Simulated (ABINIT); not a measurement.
# BaO (Fm-3m): G0W0 in ABINIT against the wavefunction cutoff in GW

How does the gap of BaO (Fm-3m) converge in the wavefunction cutoff in GW?

Main program and level: ABINIT 10.8.3; PBE and many-body steps on it, plane waves.

The database entry behind the starting cell differs from later determinations by our own check (about 0.7 % short), so it need not match the best structure at ambient conditions.

### 1. Set-up

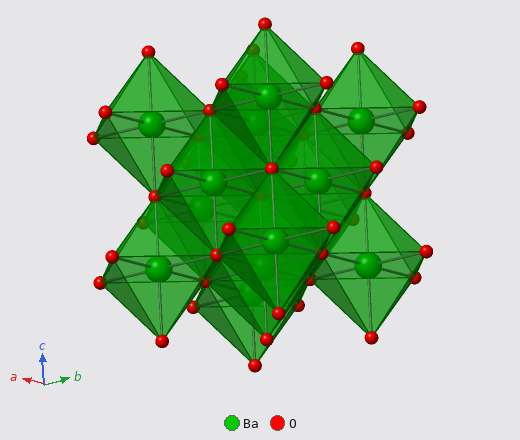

The cell as given, from a free direction (barium green, oxygen red). This picture shows the conventional cell, with its axes. Some periodic images of atoms are drawn too.

Coordinates:

```cif
data_structure
_symmetry_space_group_name_H-M 'Fm-3m'
_symmetry_Int_Tables_number 225
_cell_length_a 5.5000
_cell_length_b 5.5000
_cell_length_c 5.5000
_cell_angle_alpha 90.000
_cell_angle_beta 90.000
_cell_angle_gamma 90.000
_cell_volume 166.37
loop_
_atom_site_label
_atom_site_type_symbol
_atom_site_symmetry_multiplicity
_atom_site_Wyckoff_symbol
_atom_site_fract_x
_atom_site_fract_y
_atom_site_fract_z
_atom_site_occupancy
Ba1 Ba 4 a 0.00000 0.00000 0.00000 1
O1 O 4 b 0.50000 0.00000 0.00000 1
```

The cell and positions come from the Crystallography Open Database and are kept as given unless a step says otherwise. Spin-orbit coupling is left out unless a step names it.

### 2. Screening, 6×6×6 mesh, 75 bands, screening to 163.3 eV

This step: ABINIT 10.8.3; RPA screening on PBE, plane waves, norm-conserving pseudopotentials.

The RPA dielectric matrix is built and inverted for each q.

Contents of run.abi:

```
acell 3*1.0 Angstrom
rprim 
  -0.000000000000 2.750000000000 2.750000000000
  2.750000000000 -0.000000000000 2.750000000000
  2.750000000000 2.750000000000 -0.000000000000
ntypat 2
znucl 56 8
natom 2
typat 1 2
xred 
  0.000000000000 0.000000000000 0.000000000000
  0.500000000000 0.500000000000 0.500000000000
pp_dirpath "pseudos"
pseudos "Ba.upf, O.upf"
ecut 36
ngkpt 6 6 6
nshiftk 1
shiftk 0 0 0
kptopt 1
chksymbreak 0
istwfk *1
occopt 1
irdwfk 1
optdriver 3
nband 75
ecuteps 6
inclvkb 2
awtr 1
symchi 1
ecutwfn 10.8
indata_prefix "in"
outdata_prefix "out"
tmpdata_prefix "tmp"
```

The run is started by

```bash
> OMP_NUM_THREADS=1 mpirun -n 8 abinit run.abi > log
```

What it wrote:

```text
.Version 10.8.3 of ABINIT. v10.8.2 released Aug 2026.

 Symmetries : space group Fm -3 m (#225); Bravais cF (face-center cubic)
[... echo of the input left out ...]
== DATASET  1 ==================================================================
-   mpi_nproc: 8, omp_nthreads: 1 (-1 if OMP is not activated)

--- !DatasetInfo
iteration_state: {dtset: 1, }
dimensions: {natom: 2, nkpt: 16, mband: 75, nsppol: 1, nspinor: 1, nspden: 1, mpw: 531, }
cutoff_energies: {ecut:  10.8, pawecutdg:  -1.0, }
electrons: {nelect:   1.60000000E+01, charge:   0.00000000E+00, occopt:   1.00000000E+00, tsmear:   1.00000000E-02, }

 SCREENING: Calculation of the susceptibility and dielectric matrices

 Based on a program developped by R.W. Godby, V. Olevano, G. Onida, and L. Reining.
 Incorporated in ABINIT by V. Olevano, G.-M. Rignanese, and M. Torrent.
.Using double precision arithmetic ; gwpc =  8

[... cell and pseudopotentials left out ...]
--------------------------------------------------------------------------------

 ==== K-mesh for the wavefunctions ====
 Number of points in the irreducible wedge :    16
[... list of points left out ...]
 Together with 48 symmetry operations and time-reversal symmetry
 yields   216 points in the full Brillouin Zone.

 ==== Q-mesh for the screening function ====
 Number of points in the irreducible wedge :    16
[... list of points left out ...]
 Together with 48 symmetry operations and time-reversal symmetry
 yields   216 points in the full Brillouin Zone.

 setmesh: FFT mesh size selected  =    20x   20x   20
          total number of points  =         8000

 vcoul_init : cutoff-mode = AUXILIARY_FUNCTION
 q-points for optical limit:   1
     1)      0.000010    0.000020    0.000030

- screening: taking advantage of time-reversal symmetry
- Maximum band index for partially occupied states nbvw = 8
- Remaining bands to be divided among processors   nbcw = 67
- Number of bands treated by each node ~8

 Number of electrons calculated from density =   15.9217; Expected =   16.0000
 average of density, n =  0.056724
 r_s =    1.6145
 omega_plasma =   22.9740 [eV]

 calculating chi0 at frequencies [eV] :
  1    0.000000E+00    0.000000E+00
  2    0.000000E+00    2.297404E+01

--------------------------------------------------------------------------------
  q-point number  1        q = ( 0.000000, 0.000000, 0.000000) [r.l.u.]
--------------------------------------------------------------------------------
[... chi0 elements left out ...]
 For q-point:  0.000010 0.000020 0.000030
  dielectric constant =   4.1194
  dielectric constant without local fields =   4.6037

  Average fulfillment of the sum rule on Im[epsilon] for q-point    1 :     74.11  [%]
[... wings left out ...]
  q-point number  2        q = ( 0.166667, 0.000000, 0.000000) [r.l.u.]
--------------------------------------------------------------------------------
[... chi0 elements left out ...]
  Average fulfillment of the sum rule on Im[epsilon] for q-point    2 :     93.58  [%]

 [... 14 further q-points ...]
```

It took 14 s on 8 MPI ranks of Intel Xeon Platinum 8488C (Sapphire Rapids), shared host; peak memory 0.93 GiB.

This step gave:

- ε∞ with local fields, on this mesh, along the program's q direction: 4.119
- the same without local fields: 4.604
- plasma frequency: 22.97 eV
- plane waves in the screening matrix: 181

Local fields lower ε∞ by 11 %.

### 3. 10.8 Ha

This step: G0W0 on PBE, plane waves, norm-conserving pseudopotentials.

Edit run.abi of step 2 so:

```diff
@@ -23,8 +23,17 @@
 irdwfk 1
-optdriver 3
+optdriver 4
 nband 75
+gwcalctyp 0
+ecutsigx 10.8
+symsigma 1
+nkptgw 2
+kptgw 
+  0.5000000000 0.5000000000 0.0000000000
+  0.0000000000 0.0000000000 0.0000000000
+bdgw 
+  6 10
+  6 12
 ecuteps 6
-inclvkb 2
-awtr 1
-symchi 1
+irdscr 1
+ppmodel 1
 ecutwfn 10.8
```

What it wrote:

```text
.Version 10.8.3 of ABINIT. v10.8.2 released Aug 2026.

 Symmetries : space group Fm -3 m (#225); Bravais cF (face-center cubic)
[... echo of the input left out ...]
== DATASET  1 ==================================================================
-   mpi_nproc: 8, omp_nthreads: 1 (-1 if OMP is not activated)

--- !DatasetInfo
iteration_state: {dtset: 1, }
dimensions: {natom: 2, nkpt: 16, mband: 75, nsppol: 1, nspinor: 1, nspden: 1, mpw: 531, }
cutoff_energies: {ecut:  10.8, pawecutdg:  -1.0, }
electrons: {nelect:   1.60000000E+01, charge:   0.00000000E+00, occopt:   1.00000000E+00, tsmear:   1.00000000E-02, }

 SIGMA: Calculation of the GW corrections

 Based on a program developped by R.W. Godby, V. Olevano, G. Onida, and L. Reining.
 Incorporated in ABINIT by V. Olevano, G.-M. Rignanese, and M. Torrent.
.Using double precision arithmetic ; gwpc =  8

[... cell and pseudopotentials left out ...]
--------------------------------------------------------------------------------

 ==== K-mesh for the wavefunctions ====
 Number of points in the irreducible wedge :    16
[... list of points left out ...]
 Together with 48 symmetry operations and time-reversal symmetry
 yields   216 points in the full Brillouin Zone.

 ==== Q-mesh for screening function ====
 Number of points in the irreducible wedge :    16
[... list of points left out ...]
 Together with 48 symmetry operations and time-reversal symmetry
 yields   216 points in the full Brillouin Zone.

 vcoul_init : cutoff-mode = AUXILIARY_FUNCTION
 q-points for optical limit:   1
     1)      0.000010    0.000020    0.000030
 setmesh: FFT mesh size selected  =    24x   24x   24
          total number of points  =        13824

 Number of electrons calculated from density =   15.9217; Expected =   16.0000
 average of density, n =  0.056724
 r_s =    1.6145
 omega_plasma =   22.9740 [eV]

 === KS Band Gaps ===
  >>>> For spin  1
   Minimum direct gap =   1.9384 [eV], located at k-point      :   0.5000  0.5000  0.0000
   Fundamental gap    =   1.9384 [eV], Top of valence bands at :   0.5000  0.5000  0.0000
                                       Bottom of conduction at :   0.5000  0.5000  0.0000
 SIGMA fundamental parameters:
 PLASMON POLE MODEL  1
 number of plane-waves for SigmaX                  531
 number of plane-waves for SigmaC and W            181
 number of plane-waves for wavefunctions           531
 number of bands                                    75
 number of independent spin polarizations            1
 number of spinorial components                      1
 number of k-points in IBZ                          16
 number of q-points in IBZ                          16
 number of symmetry operations                      48
 number of k-points in BZ                          216
 number of q-points in BZ                          216
 number of frequencies for dSigma/dE                 9
 frequency step for dSigma/dE [eV]                0.25
 number of omega for Sigma on real axis              0
 max omega for Sigma on real axis  [eV]           0.00
 zcut for avoiding poles [eV]                     0.10

 EPSILON^-1 parameters (SCR file):
 dimension of the eps^-1 matrix on file            181
 dimension of the eps^-1 matrix used               181
 number of plane-waves for wavefunctions           531
 number of bands                                    75
 number of q-points in IBZ                          16
 number of frequencies                               2
 number of real frequencies                          1
 number of imag frequencies                          1

 matrix elements of self-energy operator (all in [eV])

 Perturbative Calculation

--- !SelfEnergy_ee
iteration_state: {dtset: 1, }
kpoint     : [   0.500,    0.500,    0.000, ]
spin       : 1
KS_gap     :    1.938
QP_gap     :    2.575
Delta_QP_KS:    0.637
data: !SigmaeeData |
     Band     E0 <VxcDFT>   SigX SigC(E0)      Z dSigC/dE  Sig(E)    E-E0       E
        6   5.561 -18.014 -22.502   4.241   0.775  -0.290 -18.206  -0.192   5.369
        7   5.561 -18.014 -22.502   4.241   0.775  -0.290 -18.206  -0.192   5.369
        8   5.775 -18.038 -22.378   4.083   0.780  -0.282 -18.238  -0.201   5.574
        9   7.713  -8.657  -4.541  -3.601   0.847  -0.181  -8.220   0.436   8.149
       10  11.860 -11.554  -6.639  -3.829   0.836  -0.197 -10.647   0.907  12.767

--- !SelfEnergy_ee
iteration_state: {dtset: 1, }
kpoint     : [   0.000,    0.000,    0.000, ]
spin       : 1
KS_gap     :    4.097
QP_gap     :    4.723
Delta_QP_KS:    0.626
data: !SigmaeeData |
     Band     E0 <VxcDFT>   SigX SigC(E0)      Z dSigC/dE  Sig(E)    E-E0       E
        6   5.336 -17.970 -22.592   4.380   0.771  -0.297 -18.157  -0.186   5.149
[...]
10  10.476  -9.812  -4.988  -3.931   0.841  -0.189  -9.061   0.750  11.226
       11  10.476  -9.812  -4.988  -3.931   0.841  -0.189  -9.061   0.750  11.226
       12  10.476  -9.812  -4.988  -3.931   0.841  -0.189  -9.061   0.750  11.226

== END DATASET(S) ==============================================================
================================================================================

 -outvars: echo values of variables after computation  --------
           etotal      0.0000000000E+00
            nband          75
             nkpt          16
          spgroup         225
 [... the other variables as echoed above ...]

 Calculation completed.
```

Elapsed: 5.9 s, on 8 MPI ranks; peak memory 0.97 GiB; 45 s of CPU time.

This step gave:

```
G0W0 gap on the points computed              : 2.575 eV
starting gap on the mesh                     : 1.938 eV
k of the valence top                         : 0.5, 0.5, 0
k of the conduction bottom                   : 0.5, 0.5, 0
Z at the valence top                         : 0.78
Z at the conduction bottom                   : 0.847
least direct G0W0 gap on the computed points : 2.575 eV
```

### 4. Screening, 6×6×6 mesh, 75 bands, screening to 163.3 eV

This step: RPA screening on PBE, plane waves, norm-conserving pseudopotentials.

Edit run.abi of step 3 so:

```diff
@@ -23,18 +23,9 @@
 irdwfk 1
-optdriver 4
+optdriver 3
 nband 75
-gwcalctyp 0
-ecutsigx 10.8
-symsigma 1
-nkptgw 2
-kptgw 
-  0.5000000000 0.5000000000 0.0000000000
-  0.0000000000 0.0000000000 0.0000000000
-bdgw 
-  6 10
-  6 12
 ecuteps 6
-irdscr 1
-ppmodel 1
-ecutwfn 10.8
+inclvkb 2
+awtr 1
+symchi 1
+ecutwfn 18
 indata_prefix "in"
```

What it wrote:

```text
.Version 10.8.3 of ABINIT. v10.8.2 released Aug 2026.

 Symmetries : space group Fm -3 m (#225); Bravais cF (face-center cubic)
[... echo of the input left out ...]
== DATASET  1 ==================================================================
-   mpi_nproc: 8, omp_nthreads: 1 (-1 if OMP is not activated)

--- !DatasetInfo
iteration_state: {dtset: 1, }
dimensions: {natom: 2, nkpt: 16, mband: 75, nsppol: 1, nspinor: 1, nspden: 1, mpw: 1034, }
cutoff_energies: {ecut:  18.0, pawecutdg:  -1.0, }
electrons: {nelect:   1.60000000E+01, charge:   0.00000000E+00, occopt:   1.00000000E+00, tsmear:   1.00000000E-02, }

 SCREENING: Calculation of the susceptibility and dielectric matrices

 Based on a program developped by R.W. Godby, V. Olevano, G. Onida, and L. Reining.
 Incorporated in ABINIT by V. Olevano, G.-M. Rignanese, and M. Torrent.
.Using double precision arithmetic ; gwpc =  8

[... cell and pseudopotentials left out ...]
--------------------------------------------------------------------------------

 ==== K-mesh for the wavefunctions ====
 Number of points in the irreducible wedge :    16
[... list of points left out ...]
 Together with 48 symmetry operations and time-reversal symmetry
 yields   216 points in the full Brillouin Zone.

 ==== Q-mesh for the screening function ====
 Number of points in the irreducible wedge :    16
[... list of points left out ...]
 Together with 48 symmetry operations and time-reversal symmetry
 yields   216 points in the full Brillouin Zone.

 setmesh: FFT mesh size selected  =    24x   24x   24
          total number of points  =        13824

 vcoul_init : cutoff-mode = AUXILIARY_FUNCTION
 q-points for optical limit:   1
     1)      0.000010    0.000020    0.000030

- screening: taking advantage of time-reversal symmetry
- Maximum band index for partially occupied states nbvw = 8
- Remaining bands to be divided among processors   nbcw = 67
- Number of bands treated by each node ~8

 Number of electrons calculated from density =   15.9908; Expected =   16.0000
 average of density, n =  0.056970
 r_s =    1.6122
 omega_plasma =   23.0239 [eV]

 calculating chi0 at frequencies [eV] :
  1    0.000000E+00    0.000000E+00
  2    0.000000E+00    2.302387E+01

--------------------------------------------------------------------------------
  q-point number  1        q = ( 0.000000, 0.000000, 0.000000) [r.l.u.]
--------------------------------------------------------------------------------
[... chi0 elements left out ...]
 For q-point:  0.000010 0.000020 0.000030
  dielectric constant =   4.0390
  dielectric constant without local fields =   4.5158

  Average fulfillment of the sum rule on Im[epsilon] for q-point    1 :     74.38  [%]
[... wings left out ...]
  q-point number  2        q = ( 0.166667, 0.000000, 0.000000) [r.l.u.]
--------------------------------------------------------------------------------
[... chi0 elements left out ...]
  Average fulfillment of the sum rule on Im[epsilon] for q-point    2 :     92.39  [%]

 [... 14 further q-points ...]
```

Elapsed: 31 s, on 8 MPI ranks; peak memory 1.2 GiB; 4.1 min of CPU time.

This step gave:

```yaml
eps_infinity_with_local_fields_on_this_mesh_along_the_program_s_q_direction: 4.039
the_same_without_local_fields: 4.516
plasma_frequency: 23.02 eV
plane_waves_in_the_screening_matrix: 181
```

### 5. 18 Ha

The self-energy is evaluated for the states that the input lists, and the levels follow from it, in one-shot runs by the linearised quasiparticle equation.

This step: G0W0 on PBE, plane waves, norm-conserving pseudopotentials.

Edit run.abi of step 4 so:

```diff
@@ -23,8 +23,17 @@
 irdwfk 1
-optdriver 3
+optdriver 4
 nband 75
+gwcalctyp 0
+ecutsigx 18
+symsigma 1
+nkptgw 2
+kptgw 
+  0.5000000000 0.5000000000 0.0000000000
+  0.0000000000 0.0000000000 0.0000000000
+bdgw 
+  6 10
+  6 12
 ecuteps 6
-inclvkb 2
-awtr 1
-symchi 1
+irdscr 1
+ppmodel 1
 ecutwfn 18
```

What it wrote:

```text
.Version 10.8.3 of ABINIT. v10.8.2 released Aug 2026.

 Symmetries : space group Fm -3 m (#225); Bravais cF (face-center cubic)
[... echo of the input left out ...]
== DATASET  1 ==================================================================
-   mpi_nproc: 8, omp_nthreads: 1 (-1 if OMP is not activated)

--- !DatasetInfo
iteration_state: {dtset: 1, }
dimensions: {natom: 2, nkpt: 16, mband: 75, nsppol: 1, nspinor: 1, nspden: 1, mpw: 1034, }
cutoff_energies: {ecut:  18.0, pawecutdg:  -1.0, }
electrons: {nelect:   1.60000000E+01, charge:   0.00000000E+00, occopt:   1.00000000E+00, tsmear:   1.00000000E-02, }

 SIGMA: Calculation of the GW corrections

 Based on a program developped by R.W. Godby, V. Olevano, G. Onida, and L. Reining.
 Incorporated in ABINIT by V. Olevano, G.-M. Rignanese, and M. Torrent.
.Using double precision arithmetic ; gwpc =  8

[... cell and pseudopotentials left out ...]
--------------------------------------------------------------------------------

 ==== K-mesh for the wavefunctions ====
 Number of points in the irreducible wedge :    16
[... list of points left out ...]
 Together with 48 symmetry operations and time-reversal symmetry
 yields   216 points in the full Brillouin Zone.

 ==== Q-mesh for screening function ====
 Number of points in the irreducible wedge :    16
[... list of points left out ...]
 Together with 48 symmetry operations and time-reversal symmetry
 yields   216 points in the full Brillouin Zone.

 vcoul_init : cutoff-mode = AUXILIARY_FUNCTION
 q-points for optical limit:   1
     1)      0.000010    0.000020    0.000030
 setmesh: FFT mesh size selected  =    27x   27x   27
          total number of points  =        19683

 Number of electrons calculated from density =   15.9908; Expected =   16.0000
[...]
number of omega for Sigma on real axis              0
 max omega for Sigma on real axis  [eV]           0.00
 zcut for avoiding poles [eV]                     0.10

 EPSILON^-1 parameters (SCR file):
 dimension of the eps^-1 matrix on file            181
 dimension of the eps^-1 matrix used               181
 number of plane-waves for wavefunctions           965
 number of bands                                    75
 number of q-points in IBZ                          16
 number of frequencies                               2
 number of real frequencies                          1
 number of imag frequencies                          1

 matrix elements of self-energy operator (all in [eV])

 Perturbative Calculation

--- !SelfEnergy_ee
iteration_state: {dtset: 1, }
kpoint     : [   0.500,    0.500,    0.000, ]
spin       : 1
KS_gap     :    1.938
QP_gap     :    2.749
Delta_QP_KS:    0.811
data: !SigmaeeData |
     Band     E0 <VxcDFT>   SigX SigC(E0)      Z dSigC/dE  Sig(E)    E-E0       E
        6   5.561 -18.581 -23.422   4.382   0.768  -0.302 -18.933  -0.353   5.209
        7   5.561 -18.581 -23.422   4.382   0.768  -0.302 -18.933  -0.353   5.209
        8   5.775 -18.593 -23.275   4.218   0.773  -0.294 -18.951  -0.359   5.416
[...]
--- !SelfEnergy_ee
iteration_state: {dtset: 1, }
kpoint     : [   0.000,    0.000,    0.000, ]
spin       : 1
KS_gap     :    4.097
QP_gap     :    4.912
Delta_QP_KS:    0.815
data: !SigmaeeData |
     Band     E0 <VxcDFT>   SigX SigC(E0)      Z dSigC/dE  Sig(E)    E-E0       E
[...]
11  10.476  -9.826  -4.987  -3.929   0.842  -0.188  -9.060   0.766  11.242
       12  10.476  -9.826  -4.987  -3.929   0.842  -0.188  -9.060   0.766  11.242

== END DATASET(S) ==============================================================
================================================================================

 -outvars: echo values of variables after computation  --------
           etotal      0.0000000000E+00
            nband          75
             nkpt          16
          spgroup         225
 [... the other variables as echoed above ...]

 Calculation completed.
```

Run time: 6.3 s. Hardware: 8 MPI ranks; peak memory 1.3 GiB; 49 s of CPU time.

This step gave:

```
G0W0 gap on the points computed              : 2.749 eV
starting gap on the mesh                     : 1.938 eV
k of the valence top                         : 0.5, 0.5, 0
k of the conduction bottom                   : 0.5, 0.5, 0
Z at the valence top                         : 0.773
Z at the conduction bottom                   : 0.847
least direct G0W0 gap on the computed points : 2.749 eV
```

The gap on the mesh goes from 1.94 eV to 2.75 eV, a correction of +0.81 eV.

[end of part 1 of 2]

[Paths, hosts, dates, memory and timing lines, banners, echoed tables and standing remarks are left out of the program output.]

[Logs are printed without paths, hosts, clocks, repeated set-up lines and the standing remarks that a program may print on its own settings, such as how far it seeks lower states.]

[Runs of the session that timed out or met a known fault of the program may be left out.]

[Hosts, paths, dates, database ids (printed as entryN), source tags and the programs' standing remarks are cut or masked in the printed files.]

[G0W0 gaps are taken among the corrected bands and points alone; a level outside them can change the order at an edge.]

[Where the unnamed code stands beside ABINIT at settings called matched, ABINIT's density can come from a denser mesh and the files from another edition; pairs whose starting gaps differed by over 0.03 eV were left out, so agreement reads better than it is.]
